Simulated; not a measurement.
# B₂GaH₅Si: Born-Oppenheimer dynamics

What does B₂GaH₅Si do in its first 10 fs at constant energy, with the temperature set to 300 K?

The runs use an electronic-structure code, Gaussian basis; revPBE/6-31G* with D3(BJ) with three-body dispersion.

### 1 Structure used throughout

The geometry comes from an earlier relaxation with PBE0-D4 in a triple-zeta def2 set; it is a stationary point, not always the lowest conformer.

9 atoms, charge 0, spin multiplicity 1.

Atoms are counted from 1 here; the program's logs count them from 0.

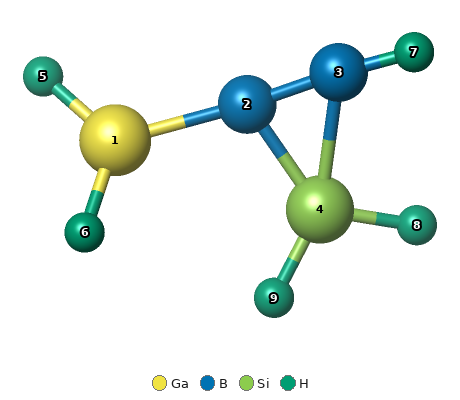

The geometry (gallium yellow, boron blue, silicon green, hydrogen teal); atoms are numbered from 1 in the order of the file.

### 2 Dynamics

Input file in.yaml:

```yaml
crystal:
  periodic: [false, false, false]
  atoms:
    - {symbol: Ga, position_ang: [-0.927651, 1.436865, -1.098378]}
    - {symbol: B, position_ang: [0.526039, 0.105204, -0.569843]}
    - {symbol: B, position_ang: [1.784708, -0.517544, -0.050736]}
    - {symbol: Si, position_ang: [-0.078196, -0.945381, 0.913836]}
    - {symbol: H, position_ang: [-1.110276, 1.834878, -2.607160]}
    - {symbol: H, position_ang: [-1.903057, 2.039520, -0.023582]}
    - {symbol: H, position_ang: [2.701574, -1.132205, 0.369373]}
    - {symbol: H, position_ang: [0.434318, -2.163838, 1.598249]}
    - {symbol: H, position_ang: [-1.427458, -0.657500, 1.468241]}
basis:
  gaussian: {orbitals: "6-31G*"}
hamiltonian: {xc: {name: revPBE}, dispersion: d3bjatm}
md: {timestep: 0.5 fs, n_steps: 20, ensemble: nve, temperature: 300, initial_velocities: maxwell_boltzmann, seed: 546}
```

On the command line:

```sh
dft run in.yaml --threads 2 --pin off --events-out ev --progress --plain --max-ram 4352MiB
```

The log of the run, cut to the lines that bear on the results:

```text
Functional definition: revPBE
  name "revPBE"
  cite "Zhang & Yang, Phys. Rev. Lett. 80, 890 (1998) doi:10.1103/PhysRevLett.80.890"
  cite "Perdew, Burke & Ernzerhof, Phys. Rev. Lett. 77, 3865 (1996) doi:10.1103/PhysRevLett.77.3865"
[...]
1100 factors; their error is unknown
[...]
mean field -61673.03549990 eV, -2266.4422511363 hartree, gradient 5.1e-5 eV, S^2 0.000000; 0 other end points of the search recorded, 0 dependent functions left out
[...]
reference -61673.03556502 eV, -2266.4422535297 hartree; 30, 30 occupied and 64, 64 virtual orbitals, 1100 factors
md step     0: t =     0.00 fs  T =   300.0 K  F+E_penalty+E_count = -61673.47162415 eV  E_kin = 0.271446 eV  conserved = -61673.20017815 eV  (28 SCF iters)
[...]
md step     5: t =     2.50 fs  T =   207.1 K  F+E_penalty+E_count = -61673.38693784 eV  E_kin = 0.187418 eV  conserved = -61673.19951955 eV  (32 SCF iters)
[...]
md step    10: t =     5.00 fs  T =   172.2 K  F+E_penalty+E_count = -61673.35536846 eV  E_kin = 0.155827 eV  conserved = -61673.19954102 eV  (32 SCF iters)
[...]
md step    15: t =     7.50 fs  T =   198.1 K  F+E_penalty+E_count = -61673.37928596 eV  E_kin = 0.179247 eV  conserved = -61673.20003933 eV  (32 SCF iters)
[...]
md step    19: t =     9.50 fs  T =   135.8 K  F+E_penalty+E_count = -61673.32252315 eV  E_kin = 0.122834 eV  conserved = -61673.19968888 eV  (32 SCF iters)
[...]
md step    20: t =    10.00 fs  T =   114.8 K  F+E_penalty+E_count = -61673.30346797 eV  E_kin = 0.103891 eV  conserved = -61673.19957703 eV  (29 SCF iters)
Total energy: -61673.30353249 eV, -2266.4521011523 hartree
Atom 0 at    -0.937472     1.438970    -1.095733 Å, force     0.248994     0.076340    -0.365053 eV/Å
Atom 1 at     0.556179     0.103670    -0.600809 Å, force     0.458262    -0.209115     0.593619 eV/Å
Atom 2 at     1.848436    -0.533139    -0.035849 Å, force    -1.097391     0.211489    -0.544031 eV/Å
Atom 3 at    -0.099216    -0.935859     0.915625 Å, force     0.161458     0.282213    -0.301766 eV/Å
Atom 4 at    -0.970951     1.743520    -2.728989 Å, force    -0.297892     0.037542     0.844410 eV/Å
Atom 5 at    -1.825768     2.012151     0.140654 Å, force     0.089593    -0.054979    -0.621699 eV/Å
Atom 6 at     2.702273    -1.262140     0.331390 Å, force     0.345427     0.014248     0.189835 eV/Å
Atom 7 at     0.569100    -2.099809     1.582821 Å, force    -0.304815    -0.188694     0.213098 eV/Å
Atom 8 at    -1.521206    -0.700088     1.418927 Å, force     0.396363    -0.169043    -0.008414 eV/Å
Dipole moment:    -0.034782    -0.157290     0.221788 e Å
```

Run time: 44 s. Hardware: 2 threads of Arm Neoverse V1, shared host.

### 3 The trajectory

Step by step, with energies from the first frame:

```csv
time (fs),T (K),potential (meV),conserved (meV),Ga1–H5 (Å)
0.0,300,0.0,0.00,1.571
0.5,292,7.2,0.03,1.553
1.0,277,21.3,0.12,1.536
1.5,255,40.7,0.28,1.521
2.0,231,62.8,0.47,1.509
2.5,207,84.7,0.66,1.499
3.0,187,103.3,0.81,1.493
3.5,172,116.3,0.89,1.490
4.0,166,122.5,0.87,1.491
4.5,166,122.0,0.78,1.496
5.0,172,116.3,0.64,1.504
5.5,182,107.6,0.47,1.515
6.0,191,98.7,0.31,1.529
6.5,198,92.0,0.20,1.544
7.0,201,89.6,0.14,1.562
7.5,198,92.3,0.14,1.579
8.0,189,100.6,0.18,1.598
8.5,175,113.6,0.27,1.615
9.0,156,130.3,0.37,1.632
9.5,136,149.1,0.49,1.648
10.0,115,168.2,0.60,1.662
```

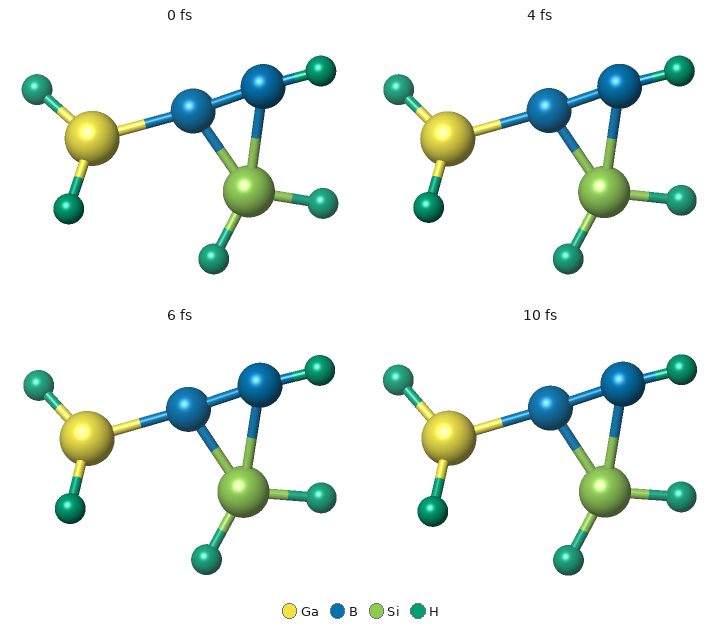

Four frames; sticks are those of the first frame.

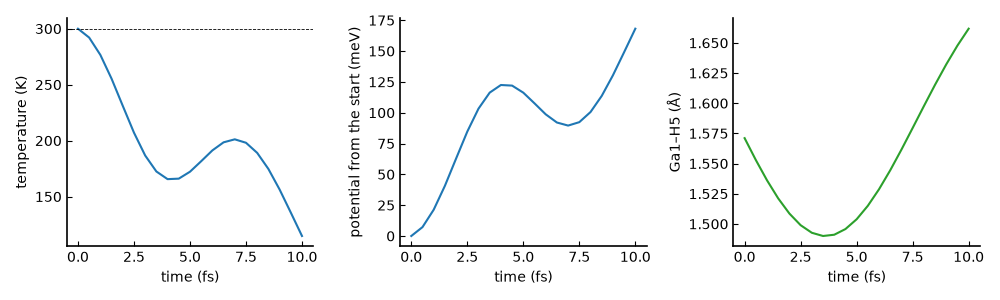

Temperature (the set value dashed), potential energy and the bond that swings most.

Positions (Å) and forces (eV/Å) at 10.0 fs:

```xyz
9

Ga   -0.937    1.439   -1.096    0.249    0.076   -0.365
B     0.556    0.104   -0.601    0.458   -0.209    0.594
B     1.848   -0.533   -0.036   -1.097    0.211   -0.544
Si   -0.099   -0.936    0.916    0.161    0.282   -0.302
H    -0.971    1.744   -2.729   -0.298    0.038    0.844
H    -1.826    2.012    0.141    0.090   -0.055   -0.622
H     2.702   -1.262    0.331    0.345    0.014    0.190
H     0.569   -2.100    1.583   -0.305   -0.189    0.213
H    -1.521   -0.700    1.419    0.396   -0.169   -0.008
```

### 4 Summary of results

```
                              quantity                          value
                                length             20 steps of 0.5 fs
     temperature, first and last frame                     300, 115 K
              temperature, second half  mean 174 K, from 115 to 201 K
                swing of the potential                        168 meV
largest change of the conserved energy                       0.89 meV
                       range of Ga1–H5               1.490 to 1.662 Å
```

In words: From 300 K at the start the temperature swings between 115 and 300 K: with 9 atoms it has no steady value yet; starting near a minimum, about half of the kinetic energy flows into the potential. The conserved energy moves by 0.89 meV, 0.5 % of the potential's swing, so the step is short enough for this stretch. Ga1–H5 swings most, by 0.17 Å; no bond breaks. A run of 10 fs gives no averages.
